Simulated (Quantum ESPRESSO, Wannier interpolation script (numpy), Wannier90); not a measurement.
# Strain and the Hall conductivities of CoO, part 2 of 2

Aim: follow the Hall conductivities of CoO as the cell is strained.

Quantum ESPRESSO and Wannier90; PBE, plane waves, spinors with spin–orbit coupling; Wannier interpolation.

So far. Step 6 (Sums over the zone): On the meshes from coarse to fine the spin Hall component z:xy at 200 K reads -415, -415 and -415 (hbar/e) S/cm. The last step changes it by under 1 %, so at the Fermi energy the sum has settled for this model. Step 7 (SCF on spinors, Quantum ESPRESSO): The run ends ferromagnetic, in the typed pattern.

**8. Wannier90**

Level of this step: PBE plane-wave DFT on spinors with spin-orbit coupling, PseudoDojo norm-conserving fully relativistic potentials; Wannier functions (Wannier90).

Wannier90 is run for this member, with no localisation steps.

The input, w.win:

```
num_wann = 20
num_bands = 32
exclude_bands = 1-8
dis_win_max = 36.78
dis_froz_max = 16.54
dis_num_iter = 40
dis_conv_tol = 1e-7
dis_mix_ratio = 0.8
num_iter = 0
conv_tol = 1e-6
conv_window = 4
num_print_cycles = 50
guiding_centres = true
spinors = true
spn_formatted = true
write_u_matrices = true
begin projections
f=0.000000,0.000000,0.000000:s;d
f=0.500000,0.500000,0.000000:s;p
end projections
begin unit_cell_cart
ang
 -1.49276664 1.49276664 2.08596075
 1.49276664 -1.49276664 2.08596075
 1.49276664 1.49276664 -2.08596075
end unit_cell_cart
begin atoms_frac
Co 0.00000000 0.00000000 0.00000000
O 0.50000000 0.50000000 0.00000000
end atoms_frac
mp_grid = 6 6 6
begin kpoints
 0.0000000000 0.0000000000 0.0000000000
 0.0000000000 0.0000000000 0.1666666667
 0.0000000000 0.0000000000 0.3333333333
 ... (the rest of the uniform mesh)
end kpoints
```

Command:

```
OMP_NUM_THREADS=1 mpirun -n 4 wannier90.x w > wannier90.out
```

Output:

```text
[excerpt: banners, tables of k-points and intermediate centres left out]
                                    SYSTEM
                                    ------
                              Lattice Vectors (Ang)
                    a_1    -1.492767   1.492767   2.085961
                    a_2     1.492767  -1.492767   2.085961
                    a_3     1.492767   1.492767  -2.085961
                   Unit Cell Volume:      18.59302  (Ang^3)
                        Reciprocal-Space Vectors (Ang^-1)
                    b_1    -0.000000   2.104544   1.506065
[...]
 All done: wannier90 exiting
```

Read from the output:

```yaml
gauge_invariant_spread: 11.56 Å²
diagonal_spread: 5.49e-6 Å²
off_diagonal_spread: 3.028 Å²
total_spread: 14.59 Å²
```

Interpolated by postw90 (geninterp) along a path through the zone, the model misses the run's bands near the Fermi energy by 8.3 meV r.m.s. (55 meV at most).

**9. Interpolation on dense meshes**

The same sums are made on Wannier90's model.

The input, berry.in:

```
seed = w
model = wannier90
reduce_mesh = true
fermi_energy = 14.97205
temperature = 200
threads = 4
electrons = 15
moments = -0.000 -0.000 2.477  -0.000 -0.000 0.334
meshes = 42 42 42  90 90 90  138 138 138
outer_window = -5.81 36.78
frozen_window = -5.81 16.54
broadening = 0.2
plane = -0.0 -0.5 -0.5  0 1 0  0 0 1
plane_points = 61
node_window = 0.2
node_mesh = 14
```

Command:

```
python berry.py berry.in
```

Output:

```text
Wannier interpolation of Berry-phase quantities

 bands 32, functions 20, k-points 216 (6 6 6), neighbours 12
 states in the outer window: 27 to 31; frozen: 16 to 19
 subspace: Omega_I = 11.5632 A^2 [...]; least singular value of the projections 3.45e-01; [...]; share on the trial orbitals 0.9919
 total spread 14.5914 A^2
   n      centre (A)                     spread (A^2)
   1    0.0000    0.0000    0.0000     1.9031
   2    0.0000    0.0000    0.0000     1.9533
   3    0.0000    0.0000    0.0000     0.4449
   4    0.0000    0.0000    0.0000     0.4781
   5    0.0000    0.0000    0.0000     0.4888
   6    0.0000    0.0000    0.0000     0.5443
[...]
sums are averaged over 16 operations of the point group (8 with time reversal)
 Fermi level of the model for 15 electrons at 200 K: 14.9753 eV (+3 meV from the typed one)
 model ready after 8 s

 anomalous Hall conductivity at the Fermi level (S/cm)
   mesh            T = 0: yz          zx          xy    |  T: yz          zx          xy       seconds   points summed
   42   42   42          0.0         0.0      -920.2  |         0.0         0.0      -835.7      14.0     74088
   90   90   90          0.0         0.0      -907.0  |         0.0         0.0      -838.3      12.0     62208
  138  138  138          0.0         0.0      -904.5  |         0.0         0.0      -838.4      37.5    202176
 mesh 42 42 42: spin Hall z:xy x:yz y:zx    -430.3      72.9      65.5; orbital    -954.3   -1045.6   -1139.8; Nernst   0.000   0.000   2.582
 mesh 90 90 90: spin Hall z:xy x:yz y:zx    -429.9      72.8      65.8; orbital    -956.1   -1047.0   -1143.8; Nernst   0.000   0.000   2.562
 mesh 138 138 138: spin Hall z:xy x:yz y:zx    -430.5      72.8      65.9; orbital    -956.0   -1046.9   -1143.1; Nernst   0.000   0.000   2.538
 largest part removed by the averaging on the shifted mesh 42 42 42 (noise of model and mesh): ahc 3, shc 1, ohc 4

 at the Fermi level, T = 200 K: states below 15.000, density of states 3.465 /eV a cell
 anomalous Nernst conductivity yz zx xy (A/(m K)):     0.000     0.000     2.538
 plasma energies xx yy zz (eV):    2.390    2.390    2.704
 spin moment of the model (muB):    0.000    0.000    2.953
 orbital moment about the atoms (muB):   0.0000   0.0000   0.1990
 spin Hall conductivity ((hbar/e) S/cm); rows current, columns field
   x         0.0        0.0        0.0
             0.0        0.0       72.8
             0.0      -65.9        0.0
   y         0.0        0.0      -72.8
             0.0        0.0        0.0
            65.9        0.0        0.0
   z         0.0     -430.5        0.0
           430.5        0.0        0.0
             0.0        0.0        0.0
 orbital (atom-centred) Hall conductivity ((hbar/e) S/cm); rows current, columns field
   x         0.0        0.0        0.0
             0.0        0.0    -1046.9
             0.0     1143.1        0.0
   y         0.0        0.0     1046.9
             0.0        0.0        0.0
         -1143.1        0.0        0.0
   z         0.0     -956.0        0.0
           956.0        0.0        0.0
             0.0        0.0        0.0
[...]
curvature map on 61 x 61 points: largest |Omega| x y z (A^2)      102.6      102.6       93.3

 touching points of neighbouring bands within 0.2 eV: 30 found (8 s; the search isn't exhaustive)
    k (fractional)              lower band  E-EF (eV)  Chern number
   0.0001  -0.0001   0.2271       15      -0.115 line or unresolved
  -0.0023   0.0023  -0.2262       15      -0.118 line or unresolved
   0.2137  -0.2137   0.0092       15      -0.172 line or unresolved
  -0.2137   0.2137   0.0092       15      -0.172 line or unresolved
   0.1111   0.1111   0.3889       15       0.112 line or unresolved
   0.0090  -0.0090   0.2143       15      -0.170 line or unresolved
   0.3889   0.3889   0.1111       15       0.112 line or unresolved
  -0.3889  -0.3889  -0.1111       15       0.112 line or unresolved
  -0.1111  -0.1111  -0.3889       15       0.112 line or unresolved
   0.1349  -0.1349  -0.2458       15      -0.086 line or unresolved
  -0.1349   0.1349  -0.2458       15      -0.086 line or unresolved
   0.2238  -0.2238  -0.0045       15      -0.129 line or unresolved
  -0.2238   0.2238  -0.0045       15      -0.129 line or unresolved
  -0.2253   0.2253  -0.2585       15      -0.046 line or unresolved
   0.2253  -0.2253  -0.2585       15      -0.046 line or unresolved
   0.2269  -0.2269   0.0012       15      -0.115 line or unresolved
  -0.2269   0.2269   0.0012       15      -0.115 line or unresolved
   0.1410  -0.1410   0.2515       15      -0.068 line or unresolved
  -0.1410   0.1410   0.2515       15      -0.068 line or unresolved
   0.2650  -0.2650   0.1650       15      -0.032 line or unresolved
  -0.2650   0.2650   0.1650       15      -0.032 line or unresolved
  -0.4183   0.0974  -0.0974       13      -0.186 line or unresolved
   0.0974  -0.4183  -0.0974       13      -0.186 line or unresolved
  -0.2673   0.2673  -0.1745       15      -0.028 line or unresolved
   0.2673  -0.2673  -0.1745       15      -0.028 line or unresolved
   0.0237   0.0237  -0.0237       17       0.005 line or unresolved
   0.1481  -0.1481   0.2569       15      -0.052 line or unresolved
  -0.1481   0.1481   0.2569       15      -0.052 line or unresolved
   0.2348  -0.2348   0.2520       15      -0.050 line or unresolved
  -0.2348   0.2348   0.2520       15      -0.050 line or unresolved

 done after 81 s
```

It took 81 s on 4 threads; peak memory 0.31 GiB; 4.8 min of CPU time.

The model follows the run's bands within 1.5 eV of the Fermi energy to 8.3 meV r.m.s. and 55 meV at worst, inside the 50 and 400 meV that were set as limits.

On the meshes from coarse to fine the Hall conductivity along the spin axis at 200 K reads -836, -838 and -838 S/cm. The last step changes it by under 1 %, so at the Fermi energy the sum has settled for this model.

On the meshes from coarse to fine the spin Hall component z:xy at 200 K reads -430, -430 and -430 (hbar/e) S/cm. The last step changes it by under 1 %, so at the Fermi energy the sum has settled for this model.

**10. The other members**

The remaining members follow the same steps, on meshes that follow the cell. Their meshes and the values on the three meshes of the zone sum are listed; a run whose values don't stand shows the reason.

| run | SCF mesh | Wannier mesh | finest sum | net moment (μB) | Hall value where the run is magnetic, else spin Hall, on the three meshes |
| --- | --- | --- | --- | --- | --- |
| axial strain -0.040 | 10×10×10 | 6×6×6 | 132×132×132 | 2.92 | 5, -24, 8 |
| axial strain +0.040 | 10×10×10 | 7×7×7 | 133×133×133 | 2.94 | -911, -913, -911 |
| axial strain +0.020 | 10×10×10 | 6×6×6 | 132×132×132 | 2.96 | -1001, -999, -1001 |

**11. The runs together**

| run | Hall conductivity along the spin axis (S/cm) | spin Hall conductivity ((hbar/e) S/cm) | miss along the path near the Fermi energy, r.m.s. (eV) |
| --- | --- | --- | --- |
| unstrained | -823 | -415 | 0.0086 |
| volume strain -0.030 | -838 | -430 | 0.0083 |
| axial strain -0.040 | 8 | -27 | 0.007 |
| axial strain +0.040 | -911 | -521 | 0.0057 |
| axial strain +0.020 | -1001 | -521 | 0.0073 |

The runs together. The anomalous Hall conductivity by shift of the Fermi energy, zero at the neutral filling:

| shift of the Fermi energy (eV) | unstrained (S/cm) | volume strain -0.030 (S/cm) | axial strain -0.040 (S/cm) | axial strain +0.040 (S/cm) | axial strain +0.020 (S/cm) |
| --- | --- | --- | --- | --- | --- |
| -1.5 | 4 | -15.8 | -81.5 | 13.6 | 26.8 |
| -1.0 | 66.5 | 61 | 60.8 | -0.3 | 68.6 |
| -0.5 | 14.7 | 63.3 | 5.8 | -129 | -106 |
| 0.0 | -823 | -838 | 8.40 | -911 | -1001 |
| 0.5 | 29.6 | 29.4 | -5.9 | 42 | 28.3 |
| 1.0 | 80.8 | 70.5 | 93.3 | 59.7 | 59.2 |
| 1.5 | 36 | 36.8 | 1.2 | 25.1 | -2.2 |

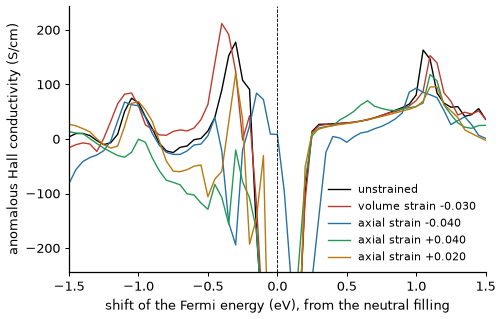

Anomalous Hall conductivity, plotted against shift of the Fermi energy.

**12. Summary of results**

* Hall conductivity along the spin axis, unstrained: -823 S/cm
* Hall conductivity along the spin axis, volume strain -0.030: -838 S/cm
* Hall conductivity along the spin axis, axial strain -0.040: 8 S/cm, in doubt
* Hall conductivity along the spin axis, axial strain +0.040: -911 S/cm
* Hall conductivity along the spin axis, axial strain +0.020: -1001 S/cm

**Reading.** The Hall conductivity along the spin axis spans -1001 to 8, but some of these values are in doubt, so no trend is shown. Atoms moved with the cell and were not relaxed. In doubt for axial strain -0.040: the Hall value (not converged in the mesh). The net moments of the self-consistent runs, an atom, are 1.49 μB (unstrained), 1.47 μB (volume strain -0.030), 1.46 μB (axial strain -0.040), 1.47 μB (axial strain +0.040) and 1.48 μB (axial strain +0.020). The last mesh step of the sums reaches 32 S/cm, and differences under that aren't resolved. Axial strain changes the main axis by the stated share at fixed volume. Only the intrinsic part is computed; wherever there are carriers, scattering adds side-jump and skew parts of either sign. The typed magnetic state was kept; it was not shown to be the lowest, and a real sample may order otherwise. Without a Hubbard U, semilocal functionals describe the d shells of such compounds poorly.

[Logs and program files are shortened in this print: banners, set-up blocks, solver, clock and traceback lines can be left out without a mark of their own.]

[Logs are printed without paths, hosts, clocks, repeated set-up lines and the standing remarks that a program may print on its own settings, such as how far it seeks lower states.]

[Hosts, paths, dates, database ids (printed as entryN), source tags and the programs' standing remarks are cut or masked in the printed files.]

[Where a cell is said to come from a database of computed structures, the database is the Materials Project.]

[Lattice constants of own cells that a recipe calls measured were typed without a cited source.]

[This study's Quantum ESPRESSO runs used version 7.5.]
